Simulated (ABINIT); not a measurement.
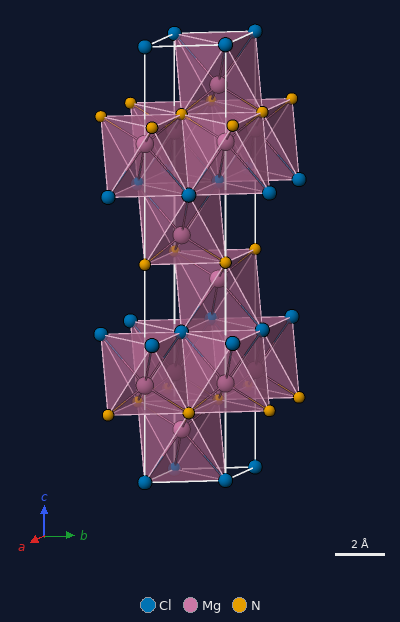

The structure (polyhedral view of the cell 3 times as large as that of the calculation, set on its symmetry axes, seen slightly off an axis; polyhedra are completed across the faces of the cell). An atom can appear more than once, as a periodic image.

## Mg2NCl: effective mass calculation (part 1 of 3)

System: Mg2NCl (R-3m, 4 atoms in the cell).
Method: Kohn-Sham DFT of a periodic cell, LDA, JTH PAW LDA v2.0, no spin polarisation (ABINIT 10.8.3).

The structure derives from a Materials Project entry. The geometry was changed: volume scaled by 1.04.

Output
```
.Version 10.8.3 of ABINIT
 DATASET    1 : space group R-3 m (#166); Bravais hR (rhombohedral)
================================================================================
 Values of the parameters that define the memory need for DATASET  1.
     intxc =       0    ionmov =       0      iscf =      17    lmnmax =       8
     lnmax =       4     mgfft =      54  mpssoang =       2    mqgrid =    3001
     natom =       4  nloc_mem =       2    nspden =       1   nspinor =       1
    nsppol =       1      nsym =      12    n1xccc =       1    ntypat =       3
    occopt =       1   xclevel =       1
       mpw =        2007          nfft =      157464          nkpt =          32
 PAW method is used; the additional fine FFT grid is defined by:
   mgfftf=        75    nfftf =    421875
================================================================================
================================================================================

 DATASET    2 : space group R-3 m (#166); Bravais hR (rhombohedral)
================================================================================
 Values of the parameters that define the memory need for DATASET  2.
     intxc =       0    ionmov =       0      iscf =      -2    lmnmax =       8
     lnmax =       4     mgfft =      54  mpssoang =       2    mqgrid =    3001
     natom =       4  nloc_mem =       2    nspden =       1   nspinor =       1
    nsppol =       1      nsym =      12    n1xccc =       1    ntypat =       3
    occopt =       1   xclevel =       1
       mpw =        1999          nfft =      157464          nkpt =           1
 PAW method is used; the additional fine FFT grid is defined by:
   mgfftf=        75    nfftf =    421875
================================================================================
================================================================================

 DATASET    3 : space group R-3 m (#166); Bravais hR (rhombohedral)
================================================================================
 Values of the parameters that define the memory need for DATASET  3 (RF).
     intxc =       0      iscf =      -3    lmnmax =       8     lnmax =       4
     mgfft =      54  mpssoang =       2    mqgrid =    3001     natom =       4
  nloc_mem =       2    nspden =       1   nspinor =       1    nsppol =       1
      nsym =      12    n1xccc =       1    ntypat =       3    occopt =       1
   xclevel =       1
      nfft =      157464          nkpt =           1
================================================================================
================================================================================

--------------------------------------------------------------------------------
------------- Echo of variables that govern the present computation ------------
--------------------------------------------------------------------------------
 -outvars: echo values of preprocessed input variables --------
            acell      1.2065407592E+01  1.2065407592E+01  1.2065407592E+01 Bohr
              amu      3.54527000E+01  2.43050000E+01  1.40067400E+01
          chkprim           0
      chksymtnons           0
           diemac      6.00000000E+00
             ecut      2.20000000E+01 Hartree
           getden1          0
           getden2          1
           getden3          1
           getwfk1          0
           getwfk2          0
           getwfk3          2
             iscf1         17
             iscf2         -2
             iscf3         -3
              ixc           7
           jdtset        1    2    3
           kptopt1          1
           kptopt2          0
           kptopt3          0
         kptrlatt        6    0    0      0    6    0      0    0    6
          kptrlen1     3.81540240E+01
          kptrlen2     3.00000000E+01
          kptrlen3     3.00000000E+01
            natom           4
            nband1         16
            nband2         22
            nband3         22
           nbdbuf1          0
           nbdbuf2          2
           nbdbuf3          2
           ndtset           3
            ngfft          54      54      54
          ngfftdg          75      75      75
             nkpt1         32
             nkpt2          1
             nkpt3          1
             nqpt1          0
             nqpt2          0
             nqpt3          1
            nstep1         80
            nstep2        200
            nstep3        200
             nsym          12
           ntypat           3
        optdriver1          0
        optdriver2          0
        optdriver3          1
        pawecutdg      4.40000000E+01 Hartree
           prtden1          1
           prtden2          1
           prtden3          0
        prtebands           0
           prteig           0
            prtwf1          0
            prtwf2          1
            prtwf3          0
           rfelfd1          0
           rfelfd2          0
           rfelfd3          2
            rprim      2.6352213740E-01  1.5214457690E-01  9.5257971360E-01
                      -2.6352213740E-01  1.5214457690E-01  9.5257971360E-01
                       0.0000000000E+00 -3.0428915390E-01  9.5257971360E-01
           shiftk1     0.00000000E+00  0.00000000E+00  0.00000000E+00
           shiftk2     5.00000000E-01  5.00000000E-01  5.00000000E-01
           shiftk3     5.00000000E-01  5.00000000E-01  5.00000000E-01
          spgroup         166
           tolsym      1.00000000E-06
           tolvrs1     1.00000000E-11
           tolvrs2     0.00000000E+00
           tolvrs3     0.00000000E+00
           tolwfr1     0.00000000E+00
           tolwfr2     1.00000000E-20
           tolwfr3     1.00000000E-20
            typat      1  2  2  3
           useylm           1
           xangst      0.0000000000E+00  0.0000000000E+00  0.0000000000E+00
                       7.9679648195E-17 -4.9621255627E-10  1.4180453612E+01
                       2.7275469337E-17 -1.4226166317E-10  4.0654641707E+00
                       2.4102322603E-17 -3.1923703366E-10  9.1229588913E+00
            xcart      0.0000000000E+00  0.0000000000E+00  0.0000000000E+00
                       1.5057271290E-16 -9.3770583159E-10  2.6797173667E+01
                       5.1543167002E-17 -2.6883558161E-10  7.6826138573E+00
                       4.5546788719E-17 -6.0327056287E-10  1.7239893762E+01
             xred      0.0000000000E+00  0.0000000000E+00  0.0000000000E+00
                       7.7718500000E-01  7.7718500000E-01  7.7718500000E-01
                       2.2281500000E-01  2.2281500000E-01  2.2281500000E-01
                       5.0000000000E-01  5.0000000000E-01  5.0000000000E-01
            znucl       17.00000   12.00000    7.00000

================================================================================

 chkinp: Checking input parameters for consistency, jdtset=   1.

 chkinp: Checking input parameters for consistency, jdtset=   2.

 chkinp: Checking input parameters for consistency, jdtset=   3.

================================================================================
== DATASET  1 ==================================================================

--- !DatasetInfo
iteration_state: {dtset: 1, }
dimensions: {natom: 4, nkpt: 32, mband: 16, nsppol: 1, nspinor: 1, nspden: 1, mpw: 2007, }
cutoff_energies: {ecut:  22.0, pawecutdg:  44.0, }
electrons: {nelect:   3.20000000E+01, charge:   0.00000000E+00, occopt:   1.00000000E+00, tsmear:   1.00000000E-02, }
meta: {optdriver: 0, ionmov: 0, optcell: 0, iscf: 17, paral_kgb: 0, }
...

 Exchange-correlation functional for the present dataset will be:
  LDA: Perdew-Wang 92 LSD fit to Ceperley-Alder data - ixc=7
  J.P.Perdew and Y.Wang, PRB 45, 13244 (1992)

 Real(R)+Recip(G) space primitive vectors, cartesian coordinates (Bohr,Bohr^-1):
 R(1)=  3.1795020  1.8356863 11.4932625  G(1)=  0.1572573  0.0907926  0.0290025
 R(2)= -3.1795020  1.8356863 11.4932625  G(2)= -0.1572573  0.0907926  0.0290025
 R(3)=  0.0000000 -3.6713727 11.4932625  G(3)=  0.0000000 -0.1815851  0.0290025
 Unit cell volume ucvol=  4.0248727E+02 bohr^3
 Angles (23,13,12)=  3.05583129E+01  3.05583129E+01  3.05583129E+01 degrees

 Coarse grid specifications (used for wave-functions):

 getcut: wavevector=  0.0000  0.0000  0.0000  ngfft=  54  54  54
         ecut(hartree)=     22.000   => boxcut(ratio)=   2.12019

 Fine grid specifications (used for densities):

 getcut: wavevector=  0.0000  0.0000  0.0000  ngfft=  75  75  75
         ecut(hartree)=     44.000   => boxcut(ratio)=   2.05407

--- Pseudopotential description ------------------------------------------------
- pspini: atom type   1  psp file is ./Cl.LDA_PW-JTH.xml
 Pseudopotential format is: paw10
 basis_size (lnmax)=  4 (lmn_size=  8), orbitals=   0   0   1   1
 Spheres core radius: rc_sph= 1.80364889
 Shapefunction is SIN type: shapef(r)=[sin(pi*r/rshp)/(pi*r/rshp)]**2
 Radius for shape functions =  1.25423680
 Compensation charge density is not taken into account in XC energy/potential

- pspini: atom type   2  psp file is ./Mg.LDA_PW-JTH.xml
 Pseudopotential format is: paw10
 basis_size (lnmax)=  4 (lmn_size=  8), orbitals=   0   0   1   1
 Spheres core radius: rc_sph= 1.90157919
 Shapefunction is SIN type: shapef(r)=[sin(pi*r/rshp)/(pi*r/rshp)]**2
 Radius for shape functions =  1.70710089
 Compensation charge density is not taken into account in XC energy/potential

- pspini: atom type   3  psp file is ./N.LDA_PW-JTH.xml
 Pseudopotential format is: paw10
 basis_size (lnmax)=  4 (lmn_size=  8), orbitals=   0   0   1   1
 Spheres core radius: rc_sph= 1.20497474
 Shapefunction is SIN type: shapef(r)=[sin(pi*r/rshp)/(pi*r/rshp)]**2
 Radius for shape functions =  1.00243812
 Compensation charge density is not taken into account in XC energy/potential

   9.31255962E+02                                ecore*ucvol(ha*bohr**3)
--------------------------------------------------------------------------------

================================================================================

--- !BeginCycle
iteration_state: {dtset: 1, }
solver: {iscf: 17, nstep: 80, nline: 4, wfoptalg: 10, }
tolerances: {tolvrs: 1.00E-11, }
...

     iter   Etot(hartree)      deltaE(h)  residm     nres2
 ETOT  1  -150.69550106176    -1.507E+02 9.399E+00 6.438E+01
 ETOT  2  -152.39054778857    -1.695E+00 3.169E-02 4.500E+01
 ETOT  3  -152.36719748110     2.335E-02 1.844E-03 8.820E+00
 ETOT  4  -152.36091919277     6.278E-03 4.274E-04 2.685E+00
 ETOT  5  -152.36201033258    -1.091E-03 8.596E-05 1.831E+00
 ETOT  6  -152.35982458816     2.186E-03 1.176E-04 2.485E-02
 ETOT  7  -152.35985016180    -2.557E-05 2.390E-06 3.690E-03
 ETOT  8  -152.35984908207     1.080E-06 3.873E-08 8.985E-04
 ETOT  9  -152.35984849245     5.896E-07 2.191E-08 3.081E-05
 ETOT 10  -152.35984848345     8.998E-09 2.138E-09 3.214E-06
 ETOT 11  -152.35984848094     2.510E-09 3.478E-10 4.060E-07
 ETOT 12  -152.35984848058     3.608E-10 4.395E-11 1.168E-08
 ETOT 13  -152.35984848056     1.575E-11 3.757E-12 1.251E-09
 ETOT 14  -152.35984848057    -1.080E-12 6.273E-14 7.653E-10
 ETOT 15  -152.35984848057     5.684E-14 5.338E-14 1.507E-11
 ETOT 16  -152.35984848056     1.762E-12 8.558E-15 4.732E-12

 At SCF step   16       nres2   =  4.73E-12 < tolvrs=  1.00E-11 =>converged.

 Cartesian components of stress tensor (hartree/bohr^3)
  sigma(1 1)=  3.22983809E-04  sigma(3 2)=  2.12461500E-13
  sigma(2 2)=  3.22983812E-04  sigma(3 1)=  0.00000000E+00
  sigma(3 3)=  2.84672535E-04  sigma(2 1)=  0.00000000E+00

--- !ResultsGS
iteration_state: {dtset: 1, }
comment   : Summary of ground state results
lattice_vectors:
- [  3.1795020,   1.8356863,  11.4932625, ]
- [ -3.1795020,   1.8356863,  11.4932625, ]
- [  0.0000000,  -3.6713727,  11.4932625, ]
lattice_lengths: [  12.06541,   12.06541,   12.06541, ]
lattice_angles: [ 30.558,  30.558,  30.558, ] # degrees, (23, 13, 12)
lattice_volume:   4.0248727E+02
convergence: {deltae:  1.762E-12, res2:  4.732E-12, residm:  8.558E-15, diffor: null, }
etotal    :  -1.52359848E+02
entropy   :   0.00000000E+00
fermie    :   1.90799687E-01
cartesian_stress_tensor: # hartree/bohr^3
- [  3.22983809E-04,   0.00000000E+00,   0.00000000E+00, ]
- [  0.00000000E+00,   3.22983812E-04,   2.12461500E-13, ]
- [  0.00000000E+00,   2.12461500E-13,   2.84672535E-04, ]
pressure_GPa:  -9.1268E+00
xred      :
- [  0.0000E+00,   0.0000E+00,   0.0000E+00, Cl]
- [  7.7718E-01,   7.7718E-01,   7.7719E-01, Mg]
- [  2.2281E-01,   2.2281E-01,   2.2282E-01, Mg]
- [  5.0000E-01,   5.0000E-01,   5.0000E-01,  N]
cartesian_forces: # hartree/bohr
- [ -0.00000000E+00,  -0.00000000E+00,  -0.00000000E+00, ]
- [  1.68057994E-18,   1.01433830E-18,   5.83559214E-03, ]
- [ -1.68057994E-18,  -1.01433830E-18,  -5.83559214E-03, ]
- [ -0.00000000E+00,  -0.00000000E+00,  -0.00000000E+00, ]
force_length_stats: {min:   0.00000000E+00, max:   5.83559214E-03, mean:   2.91779607E-03, }
...

 Integrated electronic density in atomic spheres:
 ------------------------------------------------
 Atom  Sphere_radius  Integrated_density
    1        1.80365          4.35611293
    2        1.90158          8.23530868
    3        1.90158          8.23530868
    4        1.20497          2.50054663

================================================================================

 ----iterations are completed or convergence reached----

 Mean square residual over all n,k,spin=   19.423E-16; max=  85.585E-16
 reduced coordinates (array xred) for    4 atoms
       0.000000000000      0.000000000000      0.000000000000
       0.777185000000      0.777185000000      0.777185000000
       0.222815000000      0.222815000000      0.222815000000
       0.500000000000      0.500000000000      0.500000000000
 rms dE/dt=  4.7426E-02; max dE/dt=  6.7070E-02; dE/dt below (all hartree)
    1       0.000000000000      0.000000000000      0.000000000000
    2      -0.067069992327     -0.067069992327     -0.067069992327
    3       0.067069992327      0.067069992327      0.067069992327
    4       0.000000000000      0.000000000000      0.000000000000

 cartesian coordinates (angstrom) at end:
    1      0.00000000000000     0.00000000000000     0.00000000000000
    2      0.00000000000000    -0.00000000049621    14.18045361180735
    3      0.00000000000000    -0.00000000014226     4.06546417071206
    4      0.00000000000000    -0.00000000031924     9.12295889125971

 cartesian forces (hartree/bohr) at end:
    1     -0.00000000000000    -0.00000000000000    -0.00000000000000
    2      0.00000000000000     0.00000000000000     0.00583559213749
    3     -0.00000000000000    -0.00000000000000    -0.00583559213749
    4     -0.00000000000000    -0.00000000000000    -0.00000000000000
 frms,max,avg= 2.3823705E-03 5.8355921E-03   0.000E+00  0.000E+00  0.000E+00 h/b

 cartesian forces (eV/Angstrom) at end:
    1     -0.00000000000000    -0.00000000000000    -0.00000000000000
    2      0.00000000000000     0.00000000000000     0.30007821286190
    3     -0.00000000000000    -0.00000000000000    -0.30007821286190
    4     -0.00000000000000    -0.00000000000000    -0.00000000000000
 frms,max,avg= 1.2250642E-01 3.0007821E-01   0.000E+00  0.000E+00  0.000E+00 e/A
 length scales= 12.065407591800 12.065407591800 12.065407591800 bohr
              =  6.384738733505  6.384738733505  6.384738733505 angstroms
 Fermi (or HOMO) energy (hartree) =   0.19080   Average Vxc (hartree)=  -0.36877
 Eigenvalues (hartree) for nkpt=  32  k points:
 kpt#   1, nband= 16, wtk=  0.00463, kpt=  0.0000  0.0000  0.0000 (reduced coord)
  -2.51695   -2.51664   -1.32184   -1.32003   -1.31841   -1.31841   -1.31788   -1.31788
  -0.40237   -0.26464   -0.03088    0.10914    0.10914    0.15518    0.19080    0.19080
 prteigrs : prtvol=0 or 1, do not print more k-points.

--- !EnergyTerms
iteration_state     : {dtset: 1, }
comment             : Components of total free energy in Hartree
kinetic             :  1.93207033714153E+01
hartree             :  3.53560954255201E+01
xc                  : -9.74360944985308E+00
Ewald energy        : -7.75213630791557E+01
psp_core            :  2.31375256292312E+00
local_psp           : -1.09343979626732E+02
PAW spherical_terms : -1.27414476054770E+01
total_energy        : -1.52359848401360E+02
total_energy_eV     : -4.14592268322851E+03
...

--- !EnergyTermsDC
iteration_state     : {dtset: 1, }
comment             : '"Double-counting" decomposition of free energy'
band_energy         : -2.61392161455039E+01
Ewald energy        : -7.75213630791557E+01
psp_core            :  2.31375256292312E+00
xc_dc               : -3.38790998620166E+01
PAW spherical_terms : -1.71339219568103E+01
total_energy_dc     : -1.52359848480563E+02
total_energy_dc_eV  : -4.14592268538375E+03
...

--- !EnergyTermsWithPAWCore
iteration_state     : {dtset: 1, }
comment             : 'Components of total free energy, including PAW core contributions'
Total energy        : -9.13813031787206E+02
Total energy DC     : -9.13813031866410E+02
Total energy (eV)   : -2.48661193645726E+04
Total energy DC (eV): -2.48661193667278E+04
...

 Cartesian components of stress tensor (hartree/bohr^3)
  sigma(1 1)=  3.22983809E-04  sigma(3 2)=  2.12461500E-13
  sigma(2 2)=  3.22983812E-04  sigma(3 1)=  0.00000000E+00
  sigma(3 3)=  2.84672535E-04  sigma(2 1)=  0.00000000E+00

-Cartesian components of stress tensor (GPa)         [Pressure= -9.1268E+00 GPa]
- sigma(1 1)=  9.50251174E+00  sigma(3 2)=  6.25083315E-09
- sigma(2 2)=  9.50251181E+00  sigma(3 1)=  0.00000000E+00
- sigma(3 3)=  8.37535513E+00  sigma(2 1)=  0.00000000E+00

================================================================================
== DATASET  2 ==================================================================
```

Run time: a run of the ABINIT calculation behind this (4 atoms in its input) took 2.3 min of wall time on one thread of Arm Neoverse V1. Command: `abinit run.abi > log 2>&1`. The host was shared with other jobs, which can slow a run.
